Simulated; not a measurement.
# BrNO: one molecule under many settings

Aim: run BrNO under a spread of inputs, and see what each costs and gives.

Computed with an electronic-structure code, Gaussian basis. Level: the settings change from run to run.

## 1. The molecule

The geometry comes from an earlier relaxation with PBE0-D4 in a triple-zeta def2 set; it is a stationary point.

SMILES `O=NBr`, 3 atoms, charge 0, spin multiplicity 1.

Atoms are counted from 1 here; the program's logs count them from 0.

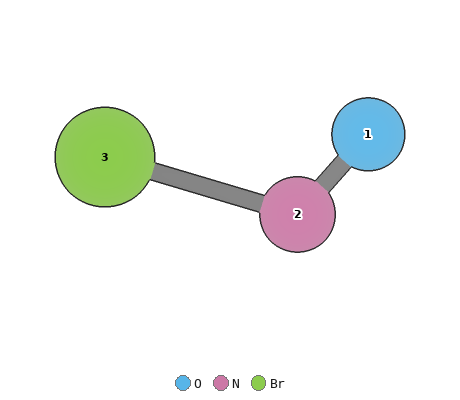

The structure; oxygen blue, nitrogen pink, bromine green; atoms are numbered from 1 in the order of the file.

## 2. PBE/aug-cc-pVTZ

Options: atoms shaken by 0.15 Å, relativity set to scalar, the search for lower states set to light.

in.yaml

```yaml
crystal:
  periodic: [false, false, false]
  atoms:
    - {symbol: O, position_ang: [0.858696, -0.665118, 0.592231]}
    - {symbol: N, position_ang: [0.148679, -0.536873, -0.261506]}
    - {symbol: Br, position_ang: [-0.889300, 1.326348, -0.513407]}
basis:
  gaussian: {orbitals: aug-cc-pVTZ}
hamiltonian: {xc: {name: PBE}, pseudopotentials: {relativity: scalar}}
scf: {lower_state_search: light}
```

The run is started by

```console
dft run in.yaml --threads 4 --pin off --events-out ev --progress --plain --max-ram 10444MiB
```

Log:

```text
Functional definition: PBE
  name "PBE"
  cite "Perdew, Burke & Ernzerhof, Phys. Rev. Lett. 77, 3865 (1996) doi:10.1103/PhysRevLett.77.3865"
  parent pbe
  parameter kappa = 0.804
  parameter beta = 0.06672455060314922
  exchange = pbe_x(kappa = kappa, mu = beta*pi^2/3)
  correlation = pbe_c(beta = beta)
863 factors; their error is unknown
mean field evaluation 1: about -74242.5341 eV, gradient 3.2e1 eV
mean field evaluation 2: about -74232.8027 eV, gradient 7.0e1 eV
mean field evaluation 4: about -74244.1060 eV, gradient 5.9e0 eV
mean field evaluation 8: about -74244.1628 eV, gradient 9.4e-2 eV
mean field evaluation 16: about -74244.1429 eV, gradient 3.4e-5 eV
mean field -74244.14293253 eV, -2728.4219282831 hartree, gradient 3.4e-5 eV, S^2 0.000000; 0 other end points of the search recorded, 0 dependent functions left out
reference -74244.14298437 eV, -2728.4219301879 hartree; 25, 25 occupied and 126, 126 virtual orbitals, 863 factors
Total energy: -74244.14298437 eV, -2728.4219301879 hartree
Relativity: scalar
```

Run time: 1.5 s. Hardware: 4 threads of Arm Neoverse V1, shared host.

## 3. CCSD(T)/aug-cc-pVDZ

Set apart from the defaults: charge +1, multiplicity 2, restricted open-shell orbitals.

in.yaml

```yaml
crystal:
  periodic: [false, false, false]
  atoms:
    - {symbol: O, position_ang: [0.942060, -0.646173, 0.448748]}
    - {symbol: N, position_ang: [-0.044642, -0.636516, -0.092775]}
    - {symbol: Br, position_ang: [-0.897418, 1.282689, -0.355972]}
basis:
  gaussian: {orbitals: aug-cc-pVDZ}
total_charge: 1
magnetization: {spin_polarized: false, initial_magnetization: 1}
hamiltonian: {xc: {name: HF}}
correlation: {method: ccsd_t}
```

Same command.

Log, shortened:

```text
Functional definition: HF
  name "HF"
  cite "Fock, Z. Phys. 61, 126 (1930) doi:10.1007/BF01340294"
  parent pbe
[...]
844 factors; integrals over basis functions are off by at most 1.2e-3 eV
[...]
mean field -73505.00333731 eV, -2701.2590491655 hartree, gradient 2.4e-6 eV, S^2 0.750000; 12 other end points of the search recorded, 0 dependent functions left out
[...]
determinant -73505.00333731 eV, -2701.2590491655 hartree, with singles and doubles -73518.63829040 eV, -2701.7601244492 hartree
determinant -73504.86252466 eV, -2701.2538743961 hartree, with singles and doubles -73518.47552382 eV, -2701.7541428879 hartree
determinant -73504.50432180 eV, -2701.2407106835 hartree, with singles and doubles -73518.40848255 eV, -2701.7516791665 hartree
determinant -73502.55663381 eV, -2701.1691344703 hartree, with singles and doubles -73515.92049826 eV, -2701.6602474304 hartree
determinant -73505.00333731 eV, -2701.2590491655 hartree, with singles and doubles -73518.65108639 eV, -2701.7605946932 hartree
determinant -73504.86252466 eV, -2701.2538743961 hartree, with singles and doubles -73518.47507051 eV, -2701.7541262291 hartree
determinant -73504.50432180 eV, -2701.2407106835 hartree, with singles and doubles -73518.39697598 eV, -2701.7512563081 hartree
11 core orbitals not correlated: weight in the atoms' cores, before any rotation towards them, 1.000 or more for the frozen orbitals, at most 0.000 for the correlated occupied ones
reference -73505.00333731 eV, -2701.2590491655 hartree; 14, 13 occupied and 57, 58 virtual orbitals, 844 factors
second order -13.40544681 eV of doubles, -0.07436393 eV of singles
cycle   1  -13.64775478 eV  change   -5.7e-6 eV  update   4.2e-6
perturbative correction -0.64833818 eV, -0.0238259887 hartree
Total energy: -73519.29943027 eV, -2701.7844208915 hartree
```

Wall time 43 s (4 threads of Arm Neoverse V1, shared host); peak memory 0.53 GiB.

T1 0.036.

## 4. RPBE/pcseg-2

This run has D3(BJ) dispersion, relativity set to none.

in.yaml

```yaml
crystal:
  periodic: [false, false, false]
  atoms:
    - {symbol: O, position_ang: [0.942060, -0.646173, 0.448748]}
    - {symbol: N, position_ang: [-0.044642, -0.636516, -0.092775]}
    - {symbol: Br, position_ang: [-0.897418, 1.282689, -0.355972]}
basis:
  gaussian: {orbitals: pcseg-2}
hamiltonian: {xc: {name: RPBE}, dispersion: d3bj, pseudopotentials: {relativity: none}}
output: {forces: true}
```

The command is unchanged.

Log, shortened:

```text
Functional definition: RPBE
  name "RPBE"
  cite "Hammer, Hansen & Nørskov, Phys. Rev. B 59, 7413 (1999) doi:10.1103/PhysRevB.59.7413"
  cite "Perdew, Burke & Ernzerhof, Phys. Rev. Lett. 77, 3865 (1996) doi:10.1103/PhysRevLett.77.3865"
[...]
675 factors; their error is unknown
[...]
mean field -73580.06468595 eV, -2704.0175028496 hartree, gradient 3.6e-6 eV, S^2 0.000000; 0 other end points of the search recorded, 0 dependent functions left out
[...]
reference -73580.06470847 eV, -2704.0175036772 hartree; 25, 25 occupied and 78, 78 virtual orbitals, 675 factors
Total energy: -73580.34902784 eV, -2704.0279522213 hartree
Atom 0 at     0.942060    -0.646173     0.448748 Å, force     2.374216    -0.120893     1.292552 eV/Å
Atom 1 at    -0.044642    -0.636516    -0.092775 Å, force    -2.122861    -0.331799    -1.202864 eV/Å
Atom 2 at    -0.897418     1.282689    -0.355972 Å, force    -0.251355     0.452692    -0.089689 eV/Å
Dipole moment:     0.217505    -0.284564     0.089097 e Å
```

Wall time 0.6 s (4 threads of Arm Neoverse V1, shared host).

Largest force 2.706 eV/Å, dipole 1.77 D.

## 5. LC-wPBE/def2-SVP

Set apart from the defaults: charge -1, multiplicity 2, atoms shaken by 0.15 Å, high accuracy.

in.yaml

```yaml
crystal:
  periodic: [false, false, false]
  atoms:
    - {symbol: O, position_ang: [0.873671, -0.611928, 0.592394]}
    - {symbol: N, position_ang: [0.209216, -0.615256, -0.075027]}
    - {symbol: Br, position_ang: [-0.868693, 1.287499, -0.135569]}
basis:
  gaussian: {orbitals: def2-SVP}
total_charge: -1
magnetization: {spin_polarized: true, initial_magnetization: 1}
hamiltonian: {xc: {name: LC-wPBE}}
accuracy: high
output: {forces: true}
```

Launched as before.

Log, shortened:

```text
Functional definition: LC-wPBE
  name "LC-wPBE"
  cite "Vydrov & Scuseria, J. Chem. Phys. 125, 234109 (2006) doi:10.1063/1.2409292"
  cite "Heyd & Scuseria, J. Chem. Phys. 120, 7274 (2004) doi:10.1063/1.1668634"
  cite "Ernzerhof & Perdew, J. Chem. Phys. 109, 3313 (1998) doi:10.1063/1.476928"
  cite "Perdew, Burke & Ernzerhof, Phys. Rev. Lett. 77, 3865 (1996) doi:10.1103/PhysRevLett.77.3865"
  parent pbe
[...]
1114 factors; integrals over basis functions are off by at most 4.7e-9 eV
288 factors; integrals over basis functions are off by at most 1.5e-9 eV
[...]
mean field -73554.11639883 eV, -2703.0639208864 hartree, gradient 3.2e-8 eV, S^2 0.751444; 1 other end points of the search recorded, 0 dependent functions left out
[...]
reference -73554.11639884 eV, -2703.0639208864 hartree; 26, 25 occupied and 34, 35 virtual orbitals, 1114 factors
Total energy: -73554.11639884 eV, -2703.0639208864 hartree
Atom 0 at     0.873671    -0.611928     0.592394 Å, force    39.561635    -0.016920    39.623020 eV/Å
Atom 1 at     0.209216    -0.615256    -0.075027 Å, force   -37.337569    -3.776488   -39.427083 eV/Å
Atom 2 at    -0.868693     1.287499    -0.135569 Å, force    -2.224066     3.793408    -0.195936 eV/Å
Dipole moment:     0.257110    -0.241617     0.128136 e Å
```

Wall time 2 s (4 threads of Arm Neoverse V1, shared host).

Largest force 55.992 eV/Å, ⟨S²⟩ 0.751.

## 6. wB97X/def2-TZVPP

Options: charge +1, multiplicity 2, relativity set to scalar.

in.yaml

```yaml
crystal:
  periodic: [false, false, false]
  atoms:
    - {symbol: O, position_ang: [0.942060, -0.646173, 0.448748]}
    - {symbol: N, position_ang: [-0.044642, -0.636516, -0.092775]}
    - {symbol: Br, position_ang: [-0.897418, 1.282689, -0.355972]}
basis:
  gaussian: {orbitals: def2-TZVPP}
total_charge: 1
magnetization: {spin_polarized: true, initial_magnetization: 1}
hamiltonian: {xc: {name: wB97X}, pseudopotentials: {relativity: scalar}}
output: {forces: true}
```

Launched as before.

Log, shortened:

```text
Functional definition: wB97X
  name "wB97X"
  cite "Chai & Head-Gordon, J. Chem. Phys. 128, 084106 (2008) doi:10.1063/1.2834918"
  cite "Becke, J. Chem. Phys. 107, 8554 (1997) doi:10.1063/1.475007"
[...]
  # The coefficients of nought are those of the uniform gas.
[...]
      + exact_x_lr(omega)
[...]
      + integral(e_c_pw_opposite_spin*poly(b97_u_opposite, 1, cos1, cos2, cos3, cos4))
714 factors; their error is unknown
107 factors; integrals over basis functions are off by at most 7.9e-5 eV
[...]
mean field -74246.79392233 eV, -2728.5193503612 hartree, gradient 3.3e-6 eV, S^2 0.789729; 4 other end points of the search recorded, 0 dependent functions left out
[...]
reference -74246.79390325 eV, -2728.5193496598 hartree; 25, 24 occupied and 85, 86 virtual orbitals, 714 factors
Total energy: -74246.79390325 eV, -2728.5193496598 hartree
Relativity: scalar
Atom 0 at     0.942060    -0.646173     0.448748 Å, force    -3.616701    -0.977935    -2.093541 eV/Å
Atom 1 at    -0.044642    -0.636516    -0.092775 Å, force     4.340465     0.521549     2.442597 eV/Å
Atom 2 at    -0.897418     1.282689    -0.355972 Å, force    -0.723764     0.456386    -0.349056 eV/Å
Dipole moment:     0.325056    -0.457050     0.129747 e Å
```

Wall time 10 s (4 threads of Arm Neoverse V1, shared host); peak memory 0.42 GiB.

Largest force 5.008 eV/Å, ⟨S²⟩ 0.790.

## 7. wB97X-V/def2-SVPD

Set apart from the defaults: coordinates scaled by 1.05, density fitting with cc-pVTZ-jkfit, finite nuclei, the search for lower states set to full.

in.yaml

```yaml
crystal:
  periodic: [false, false, false]
  atoms:
    - {symbol: O, position_ang: [0.989163, -0.678481, 0.471185]}
    - {symbol: N, position_ang: [-0.046874, -0.668342, -0.097414]}
    - {symbol: Br, position_ang: [-0.942289, 1.346823, -0.373771]}
basis:
  gaussian: {orbitals: def2-SVPD, fitting: {mean_field: cc-pVTZ-jkfit}, nuclear_model: gaussian}
hamiltonian: {xc: {name: wB97X-V}}
scf: {lower_state_search: full}
output: {forces: true}
```

The command is unchanged.

Log, shortened:

```text
Functional definition: wB97X-V
  name "wB97X-V"
  cite "Mardirossian & Head-Gordon, Phys. Chem. Chem. Phys. 16, 9904 (2014) doi:10.1039/C3CP54374A"
  cite "Becke, J. Chem. Phys. 107, 8554 (1997) doi:10.1063/1.475007"
  cite "Vydrov & Van Voorhis, J. Chem. Phys. 133, 244103 (2010) doi:10.1063/1.3521275"
[...]
      + integral(e_c_pw_opposite_spin*poly(b97_u_opposite, cos0, cos1)) + vv10(b, c)
365 factors; integrals over basis functions are off by at most 3.9e-1 eV
365 factors; integrals over basis functions are off by at most 2.1e-3 eV
[...]
mean field -73561.65202131 eV, -2703.3408499046 hartree, gradient 6.4e-5 eV, S^2 0.000000; 0 other end points of the search recorded, 0 dependent functions left out
[...]
reference -73561.65201887 eV, -2703.3408498149 hartree; 25, 25 occupied and 59, 59 virtual orbitals, 365 factors
Total energy: -73561.65201887 eV, -2703.3408498149 hartree
Atom 0 at     0.989163    -0.678481     0.471185 Å, force    -4.809418     0.298721    -2.612535 eV/Å
Atom 1 at    -0.046874    -0.668342    -0.097414 Å, force     4.229646     0.714908     2.402387 eV/Å
Atom 2 at    -0.942289     1.346823    -0.373771 Å, force     0.579772    -1.013629     0.210149 eV/Å
Dipole moment:     0.219897    -0.342411     0.084212 e Å
```

Run time: 1.8 s. Hardware: 4 threads of Arm Neoverse V1, shared host.

Largest force 5.481 eV/Å, dipole 2.00 D.

## 8. SPW92/def2-mTZVP

Options: charge +1, multiplicity 2, atoms shaken by 0.08 Å.

in.yaml

```yaml
crystal:
  periodic: [false, false, false]
  atoms:
    - {symbol: O, position_ang: [0.912611, -0.561657, 0.429972]}
    - {symbol: N, position_ang: [-0.035950, -0.625977, -0.221295]}
    - {symbol: Br, position_ang: [-0.889310, 1.247770, -0.201471]}
basis:
  gaussian: {orbitals: def2-mTZVP}
total_charge: 1
magnetization: {spin_polarized: true, initial_magnetization: 1}
hamiltonian: {xc: {name: SPW92}}
```

Same command.

Log, shortened:

```text
Functional definition: SPW92
  name "SPW92"
  cite "Dirac, Proc. Camb. Phil. Soc. 26, 376 (1930) doi:10.1017/S0305004100016108"
  cite "Slater, Phys. Rev. 81, 385 (1951) doi:10.1103/PhysRev.81.385"
  cite "Perdew & Wang, Phys. Rev. B 45, 13244 (1992) doi:10.1103/PhysRevB.45.13244"
[...]
656 factors; their error is unknown
[...]
mean field -73448.40478612 eV, -2699.1790907729 hartree, gradient 3.3e-6 eV, S^2 0.752534; 11 other end points of the search recorded, 0 dependent functions left out
reference -73448.40480786 eV, -2699.1790915719 hartree; 25, 24 occupied and 54, 55 virtual orbitals, 656 factors
Total energy: -73448.40480786 eV, -2699.1790915719 hartree
```

Wall time 2.2 s (4 threads of Arm Neoverse V1, shared host).

⟨S²⟩ 0.753.

## 9. SPW92/aug-cc-pVTZ

Options: charge -1, multiplicity 2, atoms shaken by 0.08 Å, relativity set to scalar, the search for lower states set to off.

in.yaml

```yaml
crystal:
  periodic: [false, false, false]
  atoms:
    - {symbol: O, position_ang: [0.997967, -0.602633, 0.479968]}
    - {symbol: N, position_ang: [-0.041880, -0.667599, -0.134459]}
    - {symbol: Br, position_ang: [-0.935751, 1.302009, -0.347567]}
basis:
  gaussian: {orbitals: aug-cc-pVTZ}
total_charge: -1
magnetization: {spin_polarized: true, initial_magnetization: 1}
hamiltonian: {xc: {name: SPW92}, pseudopotentials: {relativity: scalar}}
scf: {lower_state_search: off}
output: {forces: true}
```

Launched as before.

Log, shortened:

```text
Functional definition: SPW92
  name "SPW92"
  cite "Dirac, Proc. Camb. Phil. Soc. 26, 376 (1930) doi:10.1017/S0305004100016108"
  cite "Slater, Phys. Rev. 81, 385 (1951) doi:10.1103/PhysRev.81.385"
  cite "Perdew & Wang, Phys. Rev. B 45, 13244 (1992) doi:10.1103/PhysRevB.45.13244"
[...]
863 factors; their error is unknown
[...]
mean field -74136.57309470 eV, -2724.4688096563 hartree, gradient 4.2e-6 eV, S^2 0.753628; 0 other end points of the search recorded, 0 dependent functions left out
[...]
reference -74136.57313288 eV, -2724.4688110593 hartree; 26, 25 occupied and 125, 126 virtual orbitals, 863 factors
Total energy: -74136.57313288 eV, -2724.4688110593 hartree
Relativity: scalar
Atom 0 at     0.997967    -0.602633     0.479968 Å, force    -0.390060    -0.180384    -0.254748 eV/Å
Atom 1 at    -0.041880    -0.667599    -0.134459 Å, force     0.815730    -0.576070     0.384464 eV/Å
Atom 2 at    -0.935751     1.302009    -0.347567 Å, force    -0.425670     0.756454    -0.129716 eV/Å
Dipole moment:    -0.113260     0.166035    -0.039995 e Å
Checks for a lower state left out: stability, starts, cluster_reference, orbital_swaps, neighbouring_geometries, increment
```

Run time: 0.9 s. Hardware: 4 threads of Arm Neoverse V1, shared host.

Largest force 1.070 eV/Å, ⟨S²⟩ 0.754.

## 10. r2SCAN0/x2c-TZVPPall

This run has charge -1, multiplicity 2, restricted open-shell orbitals, finite nuclei.

in.yaml

```yaml
crystal:
  periodic: [false, false, false]
  atoms:
    - {symbol: O, position_ang: [0.942060, -0.646173, 0.448748]}
    - {symbol: N, position_ang: [-0.044642, -0.636516, -0.092775]}
    - {symbol: Br, position_ang: [-0.897418, 1.282689, -0.355972]}
basis:
  gaussian: {orbitals: x2c-TZVPPall, nuclear_model: gaussian}
total_charge: -1
magnetization: {spin_polarized: false, initial_magnetization: 1}
hamiltonian: {xc: {name: r2SCAN0}}
```

The command is unchanged.

Log, shortened:

```text
Functional definition: r2SCAN0
  name "r2SCAN0"
  cite "Bursch, Neugebauer, Ehlert & Grimme, J. Chem. Phys. 156, 134105 (2022) doi:10.1063/5.0086040"
  cite "Furness, Kaplan, Ning, Perdew & Sun, J. Phys. Chem. Lett. 11, 8208 (2020) doi:10.1021/acs.jpclett.0c02405"
  cite "Furness, Kaplan, Ning, Perdew & Sun, J. Phys. Chem. Lett. 11, 9248 (2020) doi:10.1021/acs.jpclett.0c03077"
  parent r2scan
[...]
720 factors; their error is unknown
[...]
mean field -74456.07513749 eV, -2736.2102931625 hartree, gradient 5.1e-5 eV, S^2 0.750000; 1 other end points of the search recorded, 0 dependent functions left out
reference -74456.07514266 eV, -2736.2102933523 hartree; 26, 25 occupied and 84, 85 virtual orbitals, 720 factors
Total energy: -74456.07514266 eV, -2736.2102933523 hartree
Relativity: scalar
```

Run time: 2.5 s. Hardware: 4 threads of Arm Neoverse V1, shared host; peak memory 0.27 GiB.

## 11. The runs in one table

```
               level  charge  multiplicity  geometry  functions  energy (eV)   time
     PBE/aug-cc-pVTZ       0             1    shaken        151   -74244.143  1.5 s
 CCSD(T)/aug-cc-pVDZ       1             2   relaxed         82   -73519.299   43 s
        RPBE/pcseg-2       0             1   relaxed        103   -73580.349  0.6 s
    LC-wPBE/def2-SVP      -1             2    shaken         60   -73554.116    2 s
    wB97X/def2-TZVPP       1             2   relaxed        110   -74246.794   10 s
   wB97X-V/def2-SVPD       0             1    scaled         84   -73561.652  1.8 s
    SPW92/def2-mTZVP       1             2    shaken         79   -73448.405  2.2 s
   SPW92/aug-cc-pVTZ      -1             2    shaken        151   -74136.573  0.9 s
r2SCAN0/x2c-TZVPPall      -1             2   relaxed        110   -74456.075  2.5 s
```

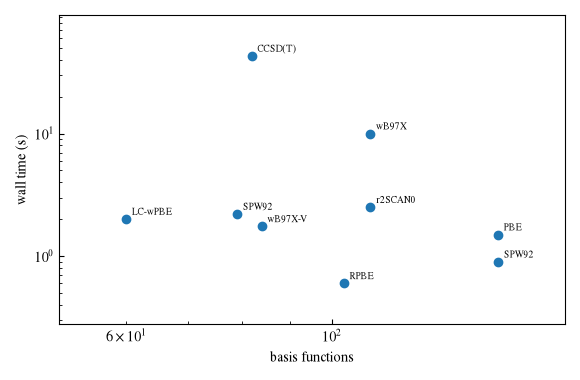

Wall time against the number of basis functions (shared host).

## 12. What came out

```
quantity                      value
    runs                          9
quickest        RPBE/pcseg-2, 0.6 s
 slowest  CCSD(T)/aug-cc-pVDZ, 43 s
```

In words: The runs differ in state or geometry as well as level, so their energies can't be set against each other. Run time spans a factor of 72, from RPBE/pcseg-2 to CCSD(T)/aug-cc-pVDZ. The jobs differ in tasks and options as well as level. At the PBE0-D4/def2-TZVP geometry and in the same state, runs without warnings or point charges leave forces up to 2.71 eV/Å (RPBE/pcseg-2), against 5.5 eV/Å where the atoms were moved.
